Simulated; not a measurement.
## Single-point calculation of Y₂C

The run: single-point calculation of Y₂C (R-3m, 3 atoms in the cell). Method and program: DFT, PBEsol, PAW with the program's default frozen-core files, scalar-relativistic; levels and slopes on a fine mesh, independent-particle optical spectra, no spin polarisation.

The structure derives from an entry of the Crystallography Open Database. It belongs to a series of runs on one base structure; here: PAW files in place of LAPW.

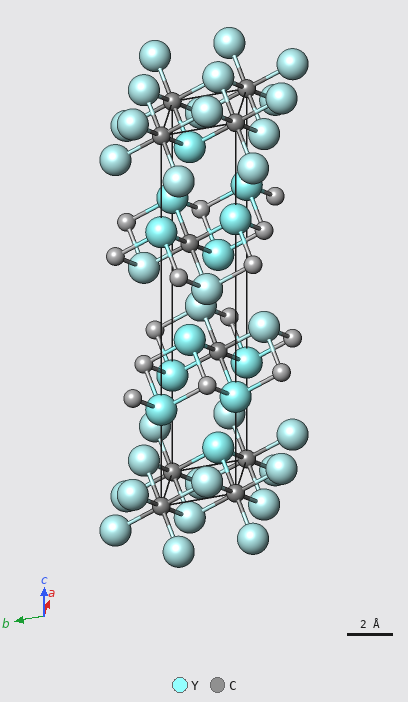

**Figure 1.** The input geometry (ball-and-stick view of the cell 3 times as large as that of the calculation, set on its symmetry axes, seen at an oblique angle; neighbours outside the cell are drawn fainter). An atom can appear more than once, as a periodic image. Near neighbours in the periodic cell (some may lie outside the picture): Y has 3 C at 2.45 Å; C has 6 Y at 2.45 Å.

## Input
```yaml
crystal:
  lattice:
    - [1.78266146291, 1.02922007548, 6.0832232866]
    - [-1.78266146291, 1.02922007548, 6.0832232866]
    - [0.0, -2.05844015097, 6.0832232866]
  atoms:
    - { symbol: "Y", position: [0.260216338177, 0.260216338177, 0.260216338177] }
    - { symbol: "Y", position: [0.739783661823, 0.739783661823, 0.739783661823] }
    - { symbol: C, position: [0.0, 0.0, 0.0] }
kpoints:
  mp_grid: { grid: [12, 12, 12] }
scf:
  occupations: { method: fermi_dirac, width: 0.1 }
hamiltonian:
  xc: pbesol
  pseudopotentials: { kind: paw }
output:
  forces: true
  stress: true
  eigenvalues: true
  eigenstates:
    nscf_kmesh: { grid: [14, 14, 14] }
    de_dk: true
    e_range: [-14, 14]
  optics:
    e_range: [0, 30]
    de: 0.2
    sigma: 0.15
    bands: { spectra_wanted_up_to: 30 }
    nscf_kmesh: { grid: [14, 14, 14] }
    drude_damping: 0.05
checkpoint:
  write: ck
  write_wavefunctions: false
```

Launch command:
```bash
dft run input.yaml --threads 2 --pin off --max-ram 6144MiB --backend cpu --events-out ev --progress --plain --runs-dir out
```

## Log
```
basis.fft_grid_basis auto: the FFT boxes are laid along the combinations [[1, 0, -1], [0, 1, -1], [0, 0, 1]] of the cell's own vectors, 3.565, 3.565 and 6.422 Å long. The dense box has 24×24×45 points. Along the cell's own vectors, as sized, it would have 45×45×45, 3.52 times as many. Of the 12 symmetry operations that the crystal satisfies within crystal.symmetry.tolerance (time reversal apart; of a slab, those that keep its plane) the dense box along the cell's own vectors carries 12, and the one as laid loses 8 of those. basis.fft_grid_basis: typed keeps the cell's own vectors: state it where this run's energies or levels are differenced outside the engine with another run's, or held beside a run that keeps those vectors.
Engine: dft, x86_64-unknown-linux-gnu
Pseudopotentials: kind: paw
Pseudopotential: Y, paw, valence charge 11, recommended cutoff 420 eV (normal), Y.paw
Pseudopotential: C, paw, valence charge 4, recommended cutoff 420 eV (normal), C.paw
Functional definition: PBEsol
  exchange = pbesol_x
  correlation = pbesol_c
Crystal: 3 atoms, lattice volume = 66.967 Å³
Basis set: ecut = 420 eV, 1293 PW (Γ), FFT grids on a1−a3, a2−a3, a3, exchange–correlation on 48×48×90 points (8 copies of the dense FFT grid, shifted against one another)
Bands: 17, of which v1, the nominal top of the filled ones, is band 13 counted from 1 (12 counted from 0)
Symmetry: 12 space group operations
Space group: R-3m (ITA 166), of the structure as read, at distance tolerance 4.1e-5 Å
k-points: 189 of 1728
Non-local potential: Y, projectors of the file, l = 0: 3, l = 1: 2, l = 2: 2, l = 3: 1
Non-local potential: C, projectors of the file, l = 0: 2, l = 1: 2, l = 2: 1
PAW form: soft (Blöchl's): semilocal exchange-correlation on the pseudo side does not see the compensation charge
PAW frozen core: Y, regenerated for the run's functional, and the local potential with it (the file was generated under x = pbe(κ = 0.804, μ = 0.2195149727645171), c = pbe(β = 0.06672455060314922))
PAW frozen core: C, regenerated for the run's functional, and the local potential with it (the file was generated under x = pbe(κ = 0.804, μ = 0.2195149727645171), c = pbe(β = 0.06672455060314922))
PAW one-centre angular grid: Y, 590 points (default); XC on 64 Gauss nodes
PAW one-centre angular grid: C, 110 points (default); XC on 64 Gauss nodes
Initial density: superposition of atomic densities (neutral atoms: chi_scale 0, normalization atom), corrected by the library's trained network
Initial wavefunctions: pseudopotential atomic-orbital guess
Functional: x = pbesol(κ = 0.804, μ = 0.12345679012345678), c = pbesol(β = 0.046)
SCF iter   1: F=—  HF=-7837.877312 eV  |F-HF|=—  |Δ(HF+E_count)|=         —  Δρ=7.50e-3  dr2=5.53e-2  ethr=1.77e-3  ⟨swp⟩=4.6  Hψ=14365  notcnv=0
preconditioner: auto → Kerker (q_TF=auto, 2.330 Å⁻¹)  [metal: Δε(μ)=0.004 eV  Ē_g=5.006 eV  σ=0.100 eV  W_gap=0.01  n_scr=16 (ndim 8)  ℏωp=14.3 eV  f_vac=0.000  D(μ)=2.79/eV (n_scr^D=28)]
SCF iter   2: F=—  HF=-7837.864588 eV  |F-HF|=—  |Δ(HF+E_count)|=   1.27e-2  Δρ=1.57e-3  dr2=1.98e-3  ethr=2.13e-4  ⟨swp⟩=1.7  Hψ=5036  notcnv=0
SCF iter   3: F=—  HF=-7837.864603 eV  |F-HF|=—  |Δ(HF+E_count)|=   1.47e-5  Δρ=8.12e-4  dr2=7.50e-4  ethr=7.60e-6  ⟨swp⟩=2.0  Hψ=3674  notcnv=0
SCF iter   4: F=—  HF=-7837.864561 eV  |F-HF|=—  |Δ(HF+E_count)|=   4.11e-5  Δρ=1.06e-4  dr2=2.58e-5  ethr=2.88e-6  ⟨swp⟩=2.3  Hψ=4386  notcnv=0
SCF iter   5: F=—  HF=-7837.864557 eV  |F-HF|=—  |Δ(HF+E_count)|=   4.00e-6  Δρ=2.18e-5  dr2=7.43e-7  ethr=9.92e-8  ⟨swp⟩=2.7  Hψ=4900  notcnv=0
SCF iter   6: F=—  HF=-7837.864557 eV  |F-HF|=—  |Δ(HF+E_count)|=   6.65e-7  Δρ=7.63e-6  dr2=4.66e-8  ethr=2.86e-9  ⟨swp⟩=2.2  Hψ=4058  notcnv=0
SCF iter   7: F=—  HF=-7837.864557 eV  |F-HF|=—  |Δ(HF+E_count)|=   1.54e-9  Δρ=1.36e-6  dr2=1.42e-9  ethr=1.79e-10  ⟨swp⟩=2.4  Hψ=4202  notcnv=0
SCF iter   8: F=—  HF=-7837.864557 eV  |F-HF|=—  |Δ(HF+E_count)|=  1.72e-10  Δρ=3.38e-7  dr2=1.07e-10  ethr=5.45e-12  ⟨swp⟩=2.4  Hψ=4195  notcnv=0
SCF iter   9: F=-7837.864557 eV  HF=-7837.864557 eV  |F-HF|=0.00e0  |Δ(HF+E_count)|=  6.37e-12  Δρ=6.50e-8  dr2=2.95e-12  ethr=1.00e-12  ⟨swp⟩=5.0  Hψ=13652  notcnv=0
the search or the solves at the SCF's close seem to have found levels that the self-consistency loop had missed (the run counts 1). By its estimate they hold under 1e-12 electrons; where the run keeps them, the occupations were computed again with them
SCF 1 converged in 9 iterations: F = -7837.864557 eV  dr2 = 2.95e-12
  greatest PAW one-centre occupation: 0.993 electrons in one spin orbital (limit 2), on the Y atom at site 1 (counted from 0), in its partial waves of l = 0
```

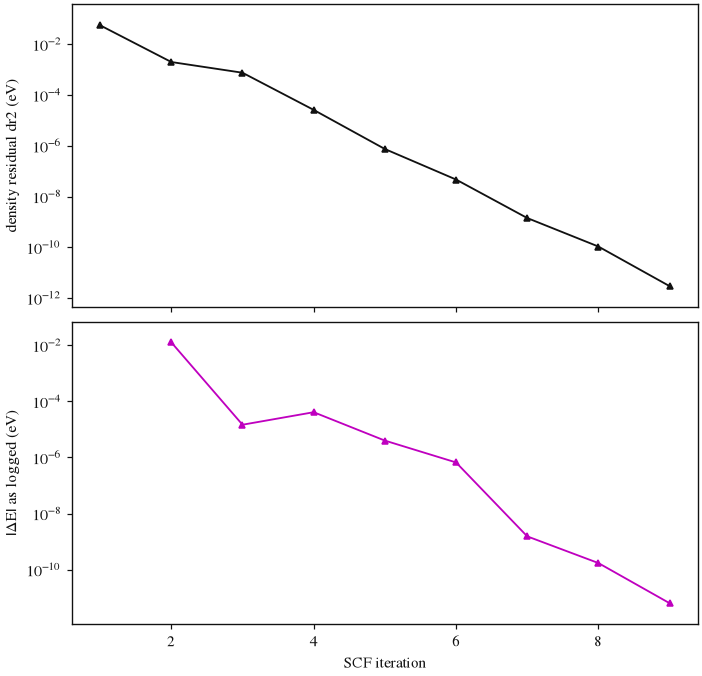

**Figure 2.** Convergence of the self-consistent field: density residual dr2 and size of the energy change against the SCF iteration. The residual falls at every step.

```
NSCF: frozen V_eff on 288 k-points
Optics k sum: 0 of 288 k-points
Optics k sum: 15 of 288 k-points
Optics k sum: 29 of 288 k-points
Optics k sum: 44 of 288 k-points
Optics k sum: 58 of 288 k-points
Optics k sum: 72 of 288 k-points
Optics k sum: 87 of 288 k-points
Optics k sum: 101 of 288 k-points
Optics k sum: 116 of 288 k-points
Optics k sum: 130 of 288 k-points
Optics k sum: 144 of 288 k-points
Optics k sum: 159 of 288 k-points
Optics k sum: 173 of 288 k-points
Optics k sum: 188 of 288 k-points
Optics k sum: 202 of 288 k-points
Optics k sum: 216 of 288 k-points
Optics k sum: 231 of 288 k-points
Optics k sum: 245 of 288 k-points
Optics k sum: 260 of 288 k-points
Optics k sum: 274 of 288 k-points
Optics k sum: 288 of 288 k-points
Optics k sum: 0 of 288 k-points
Optics k sum: 15 of 288 k-points
Optics k sum: 29 of 288 k-points
Optics k sum: 44 of 288 k-points
Optics k sum: 58 of 288 k-points
Optics k sum: 72 of 288 k-points
Optics k sum: 87 of 288 k-points
Optics k sum: 101 of 288 k-points
Optics k sum: 116 of 288 k-points
Optics k sum: 130 of 288 k-points
Optics k sum: 144 of 288 k-points
Optics k sum: 159 of 288 k-points
Optics k sum: 173 of 288 k-points
Optics k sum: 188 of 288 k-points
Optics k sum: 202 of 288 k-points
Optics k sum: 216 of 288 k-points
Optics k sum: 231 of 288 k-points
Optics k sum: 245 of 288 k-points
Optics k sum: 260 of 288 k-points
Optics k sum: 274 of 288 k-points
Optics k sum: 288 of 288 k-points
Optics k sum: 0 of 288 k-points
Optics k sum: 15 of 288 k-points
Optics k sum: 29 of 288 k-points
Optics k sum: 44 of 288 k-points
Optics k sum: 58 of 288 k-points
Optics k sum: 72 of 288 k-points
Optics k sum: 87 of 288 k-points
Optics k sum: 101 of 288 k-points
Optics k sum: 116 of 288 k-points
Optics k sum: 130 of 288 k-points
Optics k sum: 144 of 288 k-points
Optics k sum: 159 of 288 k-points
Optics k sum: 173 of 288 k-points
Optics k sum: 188 of 288 k-points
Optics k sum: 202 of 288 k-points
Optics k sum: 216 of 288 k-points
Optics k sum: 231 of 288 k-points
Optics k sum: 245 of 288 k-points
Optics k sum: 260 of 288 k-points
Optics k sum: 274 of 288 k-points
Optics k sum: 288 of 288 k-points
NSCF: frozen V_eff on 288 k-points
output.optics: what the bands over the 68 summed would add to eps1, eps2 and the energy-loss function is held between a lower and an upper bound (5 Lanczos steps). eps1, eps2 and their loss function (loss_summed_bands) are given on every row as the summed bands alone make them. Along an axis, on a row where the two bounds hold the loss function to about 1 % of the greater of itself and 0.5 % of |1/eps|, its cell (loss_completed) is given, with the completed eps1 and eps2 that it is formed of (a cell that is left empty reads nan in the table and null in the record). The two bounds hold it so along every axis on all 150 rows up to 30.000 eV. The run works to bound the rows up to 30.000 eV and no higher ones: a peak of the loss function over that energy may be left empty with no warning. To have the run work for it, set output.optics.bands.spectra_wanted_up_to to a higher energy. perfect_screening_sum, loss_f_sum_n_eff and, beside carriers, perfect_screening_limit are those of loss_summed_bands: over the bounded function the two sums would run over rows that are not all bounded, and lack what the bands left out lay past the top of the energy grid. Bounded is said of the bands left out alone, which are those that the basis at basis.ecutwfc holds: it says nothing of that cutoff, of the k-point mesh, of what the sum inside its cells errs by (eps2_relative_error), of the factors of all_electron_strengths, nor of how far the SCF is converged. The bands left out are taken at the k-points, and what their mean over the points' cells stands off that by is in neither bound: the run's estimate of it, which the test of a row counts in, is 0.00 % of |eps| at the most among the values given; where the mean stood off by over 0.5 % the points' spread read 0.1 to 3 times that
SCF converged after 9 iterations
Free energy (F): -7837.864557 eV
Harris-Foulkes:  -7837.864557 eV  (|F-HF|=0.00e0)
Internal energy: -7837.777935 eV  (E = F + TS)
E sigma→0 (E₀):  -7837.821246 eV
Entropy (-TS):   -0.086621 eV (-28.874 meV/atom)
Fermi energy:    9.813279 eV
--- Per-component energies (eV) ---
  E_band       = -204.571524
  E_kinetic    = 699.279203
  E_local      = -1422.159902  (includes V_loc(G=0)·N_el)
  E_nonlocal   = 129.628622
  E_hartree    = 480.586101
  E_xc         = -392.323833
  E_vxc        = -457.256590  (∫ρ·V_xc dr)
  E_paw        = -5641.600324  (= ΣΔE_a)
  E_vpaw       = -115.235101  (= ΣTr[D̂ρ^β])
  E_aug_tail   = 0.000009  (compensation charges beyond the density's cutoff)
  E_ewald      = -1691.506458
  E_core_change = 0.318646  (= ΣΔE_core)
  E_smearing   = -0.086621  (= −TS)
  E_closure    = 0.000000  (closes the sum)
  Σ components = -7837.864557   (vs F -7837.864557, Δ=0.00e0)
--- Forces (eV/Å), atoms counted from 1 ---
  atom   1  Y      0.00000000     0.00000000    -0.00084103
  atom   2  Y     -0.00000000    -0.00000000     0.00084103
  atom   3  C      0.00000000     0.00000000     0.00000000
  max |Σ_I F_I| component: 9.25e-18 eV/Å
--- Stress (GPa, compression-positive) ---
       -0.019271       0.000000      -0.000000
        0.000000      -0.019271      -0.000000
       -0.000000      -0.000000      -0.008089
  P = ⅓ Tr σ = -0.0155 GPa (-0.155 kbar)
--- Band table (eV; the first three rows and the last of 189) ---
  k-point 0: bands = ["-31.9970", "-31.9127", "-12.4422", "-11.8400", "-11.8400", "-11.7625", "-11.7625", "-11.7576", "0.6213", "6.3156", "7.8769", "8.4374", "8.4374", "11.9277", "11.9727", "11.9727", "13.8287"]
  k-point 1: bands = ["-31.9923", "-31.9105", "-12.4289", "-11.8837", "-11.8514", "-11.7975", "-11.7677", "-11.7561", "0.6851", "6.4520", "7.5866", "8.4702", "8.7013", "11.6943", "12.0037", "12.0724", "13.0298"]
  k-point 2: bands = ["-31.9789", "-31.9049", "-12.3940", "-11.9921", "-11.8875", "-11.8814", "-11.7826", "-11.7640", "0.8470", "6.8269", "7.2331", "8.5455", "8.9642", "11.1013", "12.2081", "12.2247", "12.3490"]
  k-point 188: bands = ["-31.9884", "-31.9215", "-12.3305", "-11.8841", "-11.8305", "-11.8305", "-11.7723", "-11.7723", "0.7500", "5.7734", "8.4901", "8.4901", "9.0471", "10.7831", "12.1531", "12.1531", "13.6991"]
--- Fermi surface from the table of eigenstates, both spin states counted (twice the sheets' area in a run without spin) ---
  How far the three rows differ hints at the mesh's error and does not bound it.
  reading                E - E_F (eV)   area (Å⁻²)  resistivity times mean free path along x, y, z (Ω·m²), under one mean free path over the surface
  by tetrahedra                0.0059       16.769  1.5300e-15  1.5300e-15  2.9554e-15
  by the states' slopes        0.0094       17.953  1.3521e-15  1.3521e-15  3.5394e-15
  on every second point        0.0095       13.070  2.0947e-15  2.0947e-15  3.0503e-15
```

## Summary

- outcome: converged
- space group (tolerance 0.01 Å): R-3m (166)
- electrons treated: 26
- free energy: −7837.8646 eV
- Fermi energy: 9.813 eV
- pressure: −0.02 GPa
- largest force (length of the vector): 0.001 eV/Å
- hardware: 2 threads of Intel Xeon @ 2.50GHz (Skylake/Cascade Lake), 16 GiB of memory available, shared host
- wall time: 7.1 min (CPU time 9.4 min)
- peak memory: 2.7 GiB

## Remarks

The program warns: the optical spectrum is taken on partly filled bands.
